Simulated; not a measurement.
# WH₃ (quartet): one geometry, many settings at a displaced geometry (v2)

Aim: run WH₃ (quartet) at one geometry under a spread of methods and options, and see what each costs and gives.

Computed with an electronic-structure code, Gaussian basis. Level: the settings change from run to run.

29 further runs of the same task are left out: 3 for a known fault of the program, 12 that didn't finish, 14 set aside as unsound or not needed.

### 1 The system

The geometry is a PBE0/def2-TZVP stationary point (not a proven minimum) with its atoms shifted at random (size 0.100 Å). No spin-orbit coupling is included. Elements past krypton take def2 core potentials.

4 atoms, charge 0, spin multiplicity 4.

Atoms are counted from 1 here; the program's logs count them from 0.

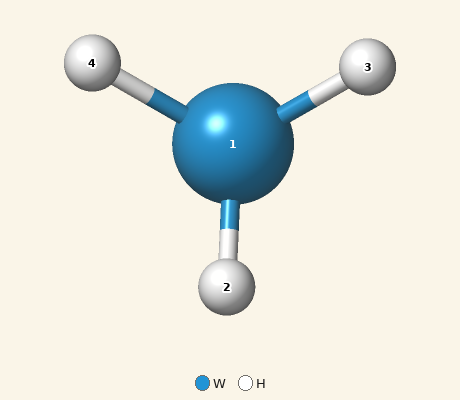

The geometry (tungsten blue, hydrogen white); atoms are numbered from 1 in the order of the file.

Geometry (Å):

```xyz
4
charge 0, multiplicity 4
W     0.0014    0.0005   -0.0080
H     1.4755    0.0231    0.4924
H    -0.9212    1.3881    0.4817
H    -0.8117   -1.5079    0.4935
```

### 2 HF/def2-SVP

Contents of in.yaml:

```yaml
crystal:
  periodic: [false, false, false]
  atoms:
    - {symbol: W, position_ang: [0.001411, 0.000530, -0.008046]}
    - {symbol: H, position_ang: [1.475460, 0.023078, 0.492448]}
    - {symbol: H, position_ang: [-0.921242, 1.388067, 0.481669]}
    - {symbol: H, position_ang: [-0.811656, -1.507863, 0.493480]}
basis:
  gaussian: {orbitals: def2-SVP}
magnetization: {spin_polarized: false, initial_magnetization: 3}
hamiltonian: {xc: hf}
scf: {lower_state_search: light}
output: {orbitals: {seedname: orbitals}}
```

Launch:

```console
$ dft run in.yaml --threads 1 --pin off --events-out ev --progress --plain --max-ram 2393MiB
```

What it wrote:

```text
Functional definition: HF
  name "HF"
  cite "Fock, Z. Phys. 61, 126 (1930) doi:10.1007/BF01340294"
  parent pbe
  exchange = exact_x
  correlation = 0
476 factors; integrals over basis functions are off by at most 9.4e-4 eV
mean field evaluation 1: about -1849.6951 eV, gradient 1.2e1 eV
mean field evaluation 2: about -1849.6998 eV, gradient 1.2e1 eV
mean field evaluation 4: about -1850.8430 eV, gradient 1.7e0 eV
mean field evaluation 8: about -1850.8873 eV, gradient 8.7e-2 eV
mean field evaluation 16: about -1845.6097 eV, gradient 5.5e0 eV
mean field -1850.88762398 eV, -68.0188656046 hartree, gradient 2.0e-5 eV, S^2 3.750000; 1 other end points of the search recorded, 0 dependent functions left out
reference -1850.88762398 eV, -68.0188656046 hartree; 10, 7 occupied and 37, 40 virtual orbitals, 476 factors
Total energy: -1850.88762398 eV, -68.0188656046 hartree
```

Run time: 1.6 s. Hardware: 1 thread of Intel Xeon at 2.50GHz, shared host.

### 3 CCSD(T) on UHF/def2-SVP

Edit in.yaml of step 2 so:

```diff
@@ -9,5 +9,4 @@
   gaussian: {orbitals: def2-SVP}
-magnetization: {spin_polarized: false, initial_magnetization: 3}
-hamiltonian: {xc: hf}
-scf: {lower_state_search: light}
-output: {orbitals: {seedname: orbitals}}
+magnetization: {spin_polarized: true, initial_magnetization: 3}
+correlation: {method: ccsd_t, electrons: outside_noble_gas}
+scf: {lower_state_search: off}
```

Launched as before.

What it wrote (excerpt; [...] marks lines left out):

```text
Functional definition: HF
  name "HF"
  cite "Fock, Z. Phys. 61, 126 (1930) doi:10.1007/BF01340294"
  parent pbe
[...]
476 factors; integrals over basis functions are off by at most 9.4e-4 eV
[...]
mean field -1851.12701951 eV, -68.0276632279 hartree, gradient 1.9e-6 eV, S^2 3.819177; 0 other end points of the search recorded, 0 dependent functions left out
4 core orbitals not correlated: weight in the atoms' cores, before any rotation towards them, 0.998 or more for the frozen orbitals, at most 0.001 for the correlated occupied ones
reference -1851.12701951 eV, -68.0276632279 hartree; 6, 3 occupied and 37, 40 virtual orbitals, 476 factors
second order -3.61734320 eV of doubles, -0.00000000 eV of singles
cycle   1  -4.05564429 eV  change   -4.4e-1 eV  update   8.0e-2
[...]
cycle  12  -4.36850766 eV  change   -4.3e-6 eV  update   9.2e-6
perturbative correction -0.11665676 eV, -0.0042870567 hartree
Total energy: -1855.61218392 eV, -68.1924899801 hartree
Checks for a lower state left out: stability, starts, cluster_reference, orbital_swaps, neighbouring_geometries, increment
```

It took 2.7 s on 1 thread of Intel Xeon at 2.50GHz, shared host.

From the report: ⟨S²⟩ of the determinant 3.819 (pure quartet: 3.75); correlation -4.4852 eV; T1 0.034; largest double amplitude 0.03.

### 4 MP2 on ROHF/def2-SVP

Edit in.yaml of step 3 so:

```diff
@@ -9,4 +9,5 @@
   gaussian: {orbitals: def2-SVP}
-magnetization: {spin_polarized: true, initial_magnetization: 3}
-correlation: {method: ccsd_t, electrons: outside_noble_gas}
-scf: {lower_state_search: off}
+magnetization: {spin_polarized: false, initial_magnetization: 3}
+hamiltonian: {pseudopotentials: {relativity: scalar}}
+correlation: {method: mp2, electrons: outside_noble_gas}
+accuracy: high
```

Launched as before.

What it wrote (excerpt; [...] marks lines left out):

```text
Functional definition: HF
  name "HF"
  cite "Fock, Z. Phys. 61, 126 (1930) doi:10.1007/BF01340294"
  parent pbe
[...]
1018 factors; integrals over basis functions are off by at most 3.1e-9 eV
[...]
mean field -1850.88832452 eV, -68.0188913488 hartree, gradient 9.1e-8 eV, S^2 3.750000; 0 other end points of the search recorded, 0 dependent functions left out
[...]
4 core orbitals not correlated: weight in the atoms' cores, before any rotation towards them, 0.998 or more for the frozen orbitals, at most 0.001 for the correlated occupied ones
reference -1850.88832452 eV, -68.0188913488 hartree; 6, 3 occupied and 37, 40 virtual orbitals, 1018 factors
second order -3.70978895 eV of doubles, -0.03767730 eV of singles
Total energy: -1854.63579076 eV, -68.1566081932 hartree
Relativity: scalar
```

Run time: 2.6 s. Hardware: 1 thread of Intel Xeon at 2.50GHz, shared host.

### 5 CCSD(T) on ROHF/def2-SVP

Edit in.yaml of step 4 so:

```diff
@@ -10,4 +10,3 @@
 magnetization: {spin_polarized: false, initial_magnetization: 3}
-hamiltonian: {pseudopotentials: {relativity: scalar}}
-correlation: {method: mp2, electrons: outside_noble_gas}
+correlation: {method: ccsd_t, electrons: outside_noble_gas}
 accuracy: high
```

Same command.

What it wrote (excerpt; [...] marks lines left out):

```text
Functional definition: HF
  name "HF"
  cite "Fock, Z. Phys. 61, 126 (1930) doi:10.1007/BF01340294"
  parent pbe
[...]
1018 factors; integrals over basis functions are off by at most 3.1e-9 eV
[...]
mean field -1850.88764577 eV, -68.0188664052 hartree, gradient 9.1e-8 eV, S^2 3.750000; 1 other end points of the search recorded, 0 dependent functions left out
[...]
determinant -1850.88764577 eV, -68.0188664052 hartree, with singles and doubles -1855.41331864 eV, -68.1851818155 hartree
determinant -1849.04449845 eV, -67.9511319906 hartree, with singles and doubles -1853.46248887 eV, -68.1134901441 hartree
4 core orbitals not correlated: weight in the atoms' cores, before any rotation towards them, 0.998 or more for the frozen orbitals, at most 0.001 for the correlated occupied ones
reference -1850.88764577 eV, -68.0188664052 hartree; 6, 3 occupied and 37, 40 virtual orbitals, 1018 factors
second order -3.70970108 eV of doubles, -0.03767769 eV of singles
cycle   1  -4.52628642 eV  change   -6.1e-4 eV  update   9.5e-4
[...]
cycle  24  -4.52686608 eV  change   2.1e-11 eV  update  5.9e-10
perturbative correction -0.11907191 eV, -0.0043758119 hartree
Total energy: -1855.53358376 eV, -68.1896014772 hartree
```

It took 13 s on 1 thread of Intel Xeon at 2.50GHz, shared host.

From the report: correlation -4.6459 eV; T1 0.041; largest double amplitude 0.03.

### 6 CCSD on ROHF/def2-SVP

Edit in.yaml of step 5 so:

```diff
@@ -10,3 +10,4 @@
 magnetization: {spin_polarized: false, initial_magnetization: 3}
-correlation: {method: ccsd_t, electrons: outside_noble_gas}
-accuracy: high
+hamiltonian: {pseudopotentials: {relativity: none}}
+correlation: {method: ccsd, electrons: valence}
+output: {forces: true}
```

The command is unchanged.

What it wrote (excerpt; [...] marks lines left out):

```text
Functional definition: HF
  name "HF"
  cite "Fock, Z. Phys. 61, 126 (1930) doi:10.1007/BF01340294"
  parent pbe
[...]
476 factors; integrals over basis functions are off by at most 9.4e-4 eV
[...]
mean field -1850.88762398 eV, -68.0188656046 hartree, gradient 1.6e-6 eV, S^2 3.750000; 1 other end points of the search recorded, 0 dependent functions left out
[...]
determinant -1850.88762398 eV, -68.0188656046 hartree, with singles and doubles -1858.81237861 eV, -68.3100949658 hartree
determinant -1849.04446592 eV, -67.9511307952 hartree, with singles and doubles -1856.85683257 eV, -68.2382299742 hartree
reference -1850.88762398 eV, -68.0188656046 hartree; 10, 7 occupied and 37, 40 virtual orbitals, 476 factors
second order -7.27744375 eV of doubles, -0.11908748 eV of singles
cycle   1  -7.92597874 eV  change   -1.2e-3 eV  update   9.5e-4
[...]
cycle  11  -7.92626056 eV  change    1.7e-7 eV  update   7.7e-7
[...]
Total energy: -1858.81388454 eV, -68.3101503076 hartree
Atom 0 at     0.001411     0.000530    -0.008046 Å, force    -3.733565    -0.669893    -0.486764 eV/Å
Atom 1 at     1.475460     0.023078     0.492448 Å, force     2.925584     0.120831     0.981694 eV/Å
Atom 2 at    -0.921242     1.388067     0.481669 Å, force     0.315554    -0.267829    -0.148372 eV/Å
Atom 3 at    -0.811656    -1.507863     0.493480 Å, force     0.492426     0.816891    -0.346557 eV/Å
Dipole moment:     0.111361     0.033430    -0.422853 e Å
```

Run time: 18 s. Hardware: 1 thread of Intel Xeon at 2.50GHz, shared host.

From the report: correlation -7.9263 eV; T1 0.031; largest double amplitude 0.03.

### 7 BCCD on UHF/def2-TZVP

Contents of in.yaml:

```yaml
crystal:
  periodic: [false, false, false]
  atoms:
    - {symbol: W, position_ang: [0.001411, 0.000530, -0.008046]}
    - {symbol: H, position_ang: [1.475460, 0.023078, 0.492448]}
    - {symbol: H, position_ang: [-0.921242, 1.388067, 0.481669]}
    - {symbol: H, position_ang: [-0.811656, -1.507863, 0.493480]}
basis:
  gaussian: {orbitals: def2-TZVP}
magnetization: {spin_polarized: true, initial_magnetization: 3}
hamiltonian: {pseudopotentials: {relativity: scalar}}
correlation: {method: bccd, electrons: outside_noble_gas}
output: {forces: true}
```

Same command.

What it wrote (excerpt; [...] marks lines left out):

```text
Functional definition: HF
  name "HF"
  cite "Fock, Z. Phys. 61, 126 (1930) doi:10.1007/BF01340294"
  parent pbe
[...]
522 factors; integrals over basis functions are off by at most 8.9e-4 eV
[...]
mean field -1851.65750216 eV, -68.0471581058 hartree, gradient 3.9e-6 eV, S^2 3.810525; 1 other end points of the search recorded, 0 dependent functions left out
determinant -1851.65750216 eV, -68.0471581058 hartree, with singles and doubles -1856.23975303 eV, -68.2155527195 hartree
determinant -1849.97237071 eV, -67.9852306674 hartree, with singles and doubles -1854.44344996 eV, -68.1495397991 hartree
4 core orbitals not correlated: weight in the atoms' cores, before any rotation towards them, 0.998 or more for the frozen orbitals, at most 0.001 for the correlated occupied ones
reference -1851.65750216 eV, -68.0471581058 hartree; 6, 3 occupied and 48, 51 virtual orbitals, 522 factors
second order -3.84053900 eV of doubles, -0.00000000 eV of singles
cycle   1  -4.54231825 eV  change   -1.6e-1 eV  update   2.7e-2
[...]
cycle  15  -4.55576215 eV  change    2.7e-7 eV  update   7.1e-7
[...]
Total energy: -1856.21326431 eV, -68.2145792767 hartree
Relativity: scalar
Atom 0 at     0.001411     0.000530    -0.008046 Å, force    -3.683824    -0.669753    -0.730592 eV/Å
Atom 1 at     1.475460     0.023078     0.492448 Å, force     3.106782     0.120775     1.062062 eV/Å
Atom 2 at    -0.921242     1.388067     0.481669 Å, force     0.186399    -0.070901    -0.064685 eV/Å
Atom 3 at    -0.811656    -1.507863     0.493480 Å, force     0.390644     0.619880    -0.266785 eV/Å
Dipole moment:     0.106388     0.033562    -0.383847 e Å
```

Run time: 20 s. Hardware: 1 thread of Intel Xeon at 2.50GHz, shared host; peak memory 0.3 GiB.

From the report: ⟨S²⟩ of the determinant 3.811 (pure quartet: 3.75); correlation -4.5558 eV; largest double amplitude 0.03.

### 8 CISD/def2-SVP

Contents of in.yaml:

```yaml
crystal:
  periodic: [false, false, false]
  atoms:
    - {symbol: W, position_ang: [0.001411, 0.000530, -0.008046]}
    - {symbol: H, position_ang: [1.475460, 0.023078, 0.492448]}
    - {symbol: H, position_ang: [-0.921242, 1.388067, 0.481669]}
    - {symbol: H, position_ang: [-0.811656, -1.507863, 0.493480]}
basis:
  gaussian: {orbitals: def2-SVP}
magnetization: {spin_polarized: false, initial_magnetization: 3}
correlation: {active_space: {ras: {orbitals: [3, 3, 37], electrons: 9, max_holes: 2, max_particles: 2}, fixed_orbitals: true}}
accuracy: high
output: {forces: true}
```

Same command.

What it wrote (excerpt; [...] marks lines left out):

```text
Functional definition: HF
  name "HF"
  cite "Fock, Z. Phys. 61, 126 (1930) doi:10.1007/BF01340294"
  parent pbe
[...]
1018 factors; integrals over basis functions are off by at most 3.1e-9 eV
[...]
mean field -1850.88764577 eV, -68.0188664052 hartree, gradient 9.1e-8 eV, S^2 3.750000; 0 other end points of the search recorded, 0 dependent functions left out
reference -1850.88764577 eV, -68.0188664052 hartree; 10, 7 occupied and 37, 40 virtual orbitals, 1018 factors
state -1855.11379456 eV, -68.1741745089 hartree
[...]
Total energy: -1855.11379456 eV, -68.1741745089 hartree
Atom 0 at     0.001411     0.000530    -0.008046 Å, force    -3.808839    -0.691421    -0.633955 eV/Å
Atom 1 at     1.475460     0.023078     0.492448 Å, force     3.110974     0.126465     1.052804 eV/Å
Atom 2 at    -0.921242     1.388067     0.481669 Å, force     0.251100    -0.160522    -0.106010 eV/Å
Atom 3 at    -0.811656    -1.507863     0.493480 Å, force     0.446765     0.725478    -0.312840 eV/Å
Dipole moment:     0.125950     0.038007    -0.451550 e Å
```

It took 32 s on 1 thread of Intel Xeon at 2.50GHz, shared host; peak memory 0.26 GiB.

From the report: 167,185 determinants.

### 9 The runs in one table

| level | correlated | functions | energy (eV) | time |
| --- | --- | --- | --- | --- |
| HF/def2-SVP |  | 47 | -1850.8876 | 1.6 s |
| CCSD(T) on UHF/def2-SVP | outside noble gas | 47 | -1855.6122 | 2.7 s |
| MP2 on ROHF/def2-SVP (relativity set) | outside noble gas | 47 | -1854.6358 | 2.6 s |
| CCSD(T) on ROHF/def2-SVP | outside noble gas | 47 | -1855.5336 | 13 s |
| CCSD on ROHF/def2-SVP | valence | 47 | -1858.8139 | 18 s |
| BCCD on UHF/def2-TZVP (relativity set) | outside noble gas | 58 | -1856.2133 | 20 s |
| CISD/def2-SVP | outside noble gas | 47 | -1855.1138 | 32 s |

### 10 Results

| quantity | value |
| --- | --- |
| runs | 7 |
| quickest | HF/def2-SVP, 1.6 s |
| slowest | CISD/def2-SVP, 32 s |

What this shows: Total energies in different bases, with other cores or another treatment of relativity can't be set against each other. CISD/def2-SVP took 20 times as long as HF/def2-SVP; the jobs differ in more than the method.
